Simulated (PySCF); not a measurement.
# C2H4 (SMILES C=C) at 3 levels

Wanted: a comparison of 3 runs (PBE/STO-6G, PBE0/STO-6G, UCCSD(T)/STO-6G) of C2H4. 

The results are computed with PySCF 2.14.0.

2 further runs of the same task are left out: 2 set aside as unsound or not needed.

**What is known from experiment.**

Ethylene is a planar molecule of D₂h symmetry, its two CH₂ groups joined by a σ and a π bond, and the spin–spin couplings map this framework. They were measured by ¹³C NMR on gaseous, doubly enriched ¹³C₂H₄ at room temperature and extrapolated to zero density. The one-bond couplings are ¹J(C,C) = 67.92 ± 0.02 Hz and ¹J(C,H) = 156.03 ± 0.02 Hz, and ²J(C,H) is −2.55 Hz [1]. Between protons the coupling is 2.53 Hz within a CH₂ group, 11.81 Hz cis and 19.18 Hz trans across the double bond, each ± 0.02 Hz [1]. The absolute shieldings of the isolated molecule, referenced to external liquid TMS, are 64.367 ± 0.003 ppm for ¹³C and 25.462 ± 0.002 ppm for ¹H [1].

The molecular symmetry divides the vibrations into infrared-active and infrared-inactive sets. Gas-phase fundamentals quoted from earlier work include the active modes ν₇ (CH₂ wag) at 949.3, ν₁₂ (CH₂ scissoring) at 1443.5, ν₁₁ (CH stretch) at 2988.7 and ν₉ (CH stretch) at 3105.5 cm⁻¹, and the inactive ν₈ at 943 and ν₃ (scissoring) at 1342 cm⁻¹ [4]. Anharmonicity is decisive for the CH stretches, whose harmonic wavenumbers lie higher by roughly 150 cm⁻¹.

Condensed surroundings move these bands unevenly. For ethylene held in a type I clathrate hydrate at 6 K, tentative assignments put ν₇ at 949.54, a component of ν₁₂ at 1434.79, ν₁₁ at 2974.33 and ν₉ at 3090.16 cm⁻¹ [4]. The wag is thus almost unmoved, while the CH stretches fall by 14–15 cm⁻¹. Bands tentatively given to ν₈ (937.25), ν₄ (1023.79), ν₆ (1222.66) and ν₃ (1338.13 cm⁻¹) also appear there [4], presumably because the water cage lowers the symmetry. Ethylene formed by adding hydrogen atoms to C₂H₂ ice at 10 K shows ν₇ at 956 and ν₁₂ at 1437 cm⁻¹ in reflection–absorption spectra [3]; the wag is here about 7 cm⁻¹ above its gas value.

Ethylene gas flowing in argon over activated carbon gave bands at 950, 1420, 2970 and 3129 cm⁻¹ [5]. The first agrees with ν₇. The others lie 19–24 cm⁻¹ from the nearest infrared-active gas-phase fundamentals listed here, possibly because they mark maxima of rotational envelopes, and are doubtful as band origins.

The π electrons give rise to the first strong absorption in the vacuum ultraviolet. At 1 mbar, ethylene gas shows a doublet with peaks at 172.8 and 174.1 nm [6], or 7.1–7.2 eV. The peaks stand on a continuum, and added argon shifts them to the red [6]. They fall where the π→3s Rydberg transition is known to begin, overlapping the broad π→π* band, so neither is a vertical π→π* energy.

Although it has no dipole moment, the neutral molecule binds a positron: resonant annihilation in low-pressure gas gives a binding energy of 20 ± 10 meV, the wide error bar reflecting additional uncertainties in the measurement [2].

Sources

[1] "Gas-Phase Studies of NMR Shielding and Indirect Spin–Spin Coupling in 13C-Enriched Ethane and Ethylene" (2024, doi:10.3390/molecules29184460)
[2] "Effect of chlorination on positron binding to hydrocarbons: experiment and theory" (2021, arXiv:2104.05338)
[3] "Formation of complex molecules in translucent clouds: Acetaldehyde, vinyl alcohol, ketene, and ethanol via nonenergetic processing of C2H2 ice" (2020, arXiv:2002.06971)
[4] "Infrared spectroscopy of clathrate hydrates for planetary science: the ethylene case" (2021, arXiv:2104.07107)
[5] "Ethylene Elimination Using Activated Carbons Obtained from Baru (Dipteryx alata vog.) Waste and Impregnated with Copper Oxide" (2024, doi:10.3390/molecules29122717)
[6] "Absorption spectroscopy of xenon and ethylene-noble gas mixtures at high pressure: Towards Bose-Einstein condensation of vacuum ultraviolet photons" (2016, arXiv:1608.00502)

The runs below aren't set against these values.

## (1) Starting point

C2H4 has 6 atoms, charge 0, and is taken as a singlet. As SMILES, `C=C`. The C2–H5 distance was set to 1.617 Å, away from the relaxed value. At this shape a bond of the SMILES string is far longer than usual.

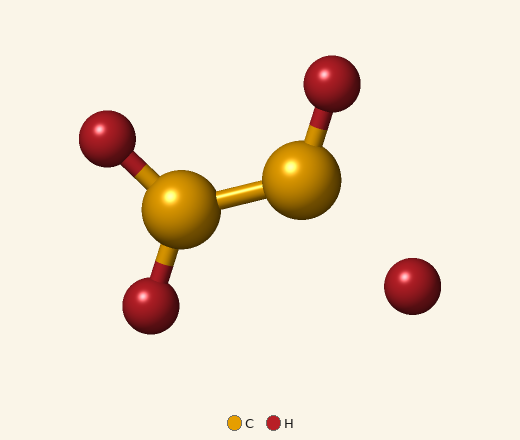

Viewed from a chosen angle; carbon amber, hydrogen red.

## (2) A single-point energy at PBE/STO-6G (run 1)

mol.xyz

```xyz
6

C     -0.028933    -1.022949     0.229150
C      0.144597     0.250561     0.513530
H      0.089127    -1.795169     0.971770
H     -0.298293    -1.356009    -0.759860
H     -0.029250     1.409080    -0.600620
H      0.412487     0.583691     1.502890
```

calc.py

```python
from pyscf import gto, dft

mol = gto.M(
    atom='mol.xyz',
    spin=0,
    basis='sto-6g',
    verbose=3,
    max_memory=1860,
)

mf = dft.RKS(mol, xc='pbe')
mf.grids.level = 5
mf.conv_tol = 1e-10
mf.kernel()
if not mf.converged:
    mf = mf.newton().run(mf.mo_coeff, mf.mo_occ)

e_tot = mf.e_tot
print('E = %.10f Eh' % e_tot)
```

Command:

```console
OMP_NUM_THREADS=1 python calc.py
```

The program printed:

```text
converged SCF energy = -78.1812040459345
E = -78.1812040459 Eh
```

Run time: 2.2 s. Hardware: 1 thread of Arm Neoverse V2, shared host; peak memory 0.18 GiB.

## (3) A single-point energy at PBE0/STO-6G (run 2)

input.xyz

```xyz
6

C     -0.028933    -1.022949     0.229150
C      0.144597     0.250561     0.513530
H      0.089127    -1.795169     0.971770
H     -0.298293    -1.356009    -0.759860
H     -0.029250     1.409080    -0.600620
H      0.412487     0.583691     1.502890
```

job.py

```python
from pyscf import gto, dft

mol = gto.M(
    atom='input.xyz',
    spin=0,
    max_memory=1860,
    charge=0,
    basis='sto-6g',
    verbose=3,
)

myscf = dft.RKS(mol, xc='pbe0')
myscf.conv_tol = 1e-10
myscf.grids.level = 5
myscf.kernel()
if not myscf.converged:
    myscf = myscf.newton().run(myscf.mo_coeff, myscf.mo_occ)

e_final = myscf.e_tot
print('E(%s) = %.9f' % ('PBE0', e_final))
```

Command:

```console
OMP_NUM_THREADS=1 python job.py
```

The program printed:

```text
converged SCF energy = -78.1877230865595
E(PBE0) = -78.187723087
```

It took 2.2 s on 1 thread of Arm Neoverse V2, shared host; peak memory 0.18 GiB.

## (4) A single-point energy at UCCSD(T)/STO-6G (run 3)

calc.py

```python
from pyscf import gto, cc

molecule = gto.Mole()
molecule.atom = '''
C     -0.054675    -1.933093     0.433031
C      0.273249     0.473492     0.970431
H      0.168426    -3.392378     1.836379
H     -0.563692    -2.562486    -1.435927
H     -0.055274     2.662775    -1.135007
H      0.779487     1.103016     2.840050
'''
molecule.unit = 'bohr'
molecule.max_memory = 1860
molecule.basis = 'sto-6g'
molecule.verbose = 3
molecule.build()

mf = molecule.UHF()
mf.conv_tol = 1e-10
mf.kernel()
if not mf.converged:
    mf = mf.newton().run(mf.mo_coeff, mf.mo_occ)
for _ in range(3):
    mo, _, stable, _ = mf.stability(return_status=True)
    if stable:
        break
    mf.kernel(mf.make_rdm1(mo, mf.mo_occ))

mycc = cc.CCSD(mf, frozen=2)
mycc.kernel()
e_t = mycc.ccsd_t()
e_final = mycc.e_tot + e_t
print('Final energy', e_final)
```

Command:

```console
OMP_NUM_THREADS=1 python calc.py
```

The program printed:

```text
converged SCF energy = -77.7077854705354  <S^2> = 4.0379255e-10  2S+1 = 1
<class 'pyscf.scf.uhf.UHF'> wavefunction has an internal instability
converged SCF energy = -77.7188102711602  <S^2> = 0.61051111  2S+1 = 1.8552748
<class 'pyscf.scf.uhf.UHF'> wavefunction is stable in the internal stability analysis
E(UCCSD) = -77.89830825044362  E_corr = -0.1794979792834656
UCCSD(T) correction = -0.0021591009599779
Final energy -77.90046735140359
```

Wall time 0.84 s (1 thread of Arm Neoverse V2, shared host); peak memory 0.12 GiB.

## (5) Overview of the runs

| run | level | integration grid | frozen core orbitals | energy (Eh) | dipole moment (D) of the reference | HOMO energy (eV) | LUMO energy (eV) | wall time |
| --- | --- | --- | --- | --- | --- | --- | --- | --- |
| 1 | PBE/STO-6G | 5 | – | -78.181204 | 0.19 | -5.00 | 2.14 | 2.2 s |
| 2 | PBE0/STO-6G | 5 | – | -78.187723 | 0.15 | -6.28 | 3.54 | 2.2 s |
| 3 | UCCSD(T)/STO-6G | – | 2 | -77.900467 | 0.16 | -9.95 | 9.35 | 0.84 s |

## (6) Outcome

```
                                          quantity         value
                               run 3: total energy  -77.90047 Eh
       run 3: dipole moment (Hartree–Fock density)        0.16 D
        run 3: HOMO energy (Hartree–Fock orbitals)      -9.95 eV
        run 3: LUMO energy (Hartree–Fock orbitals)       9.35 eV
      run 3: HOMO–LUMO gap (Hartree–Fock orbitals)      19.31 eV
run 3: correlation energy (2 core orbitals frozen)    -181.7 mEh
                             run 3: (T) correction     -2.16 mEh
          run 3: ⟨S²⟩ of the reference determinant         0.611
                              run 3: T1 diagnostic         0.082
```

What this shows: Totals of different functionals can't be ranked against each other. In runs 1, 2, 3 the basis is minimal, so the values are rough. Spin contamination of the reference: run 3 ⟨S²⟩ = 0.61. Where it is this large, the reference is a mixture of spin states, and values that rest on it are in doubt. All runs together took 5.2 s, the longest 2.2 s.
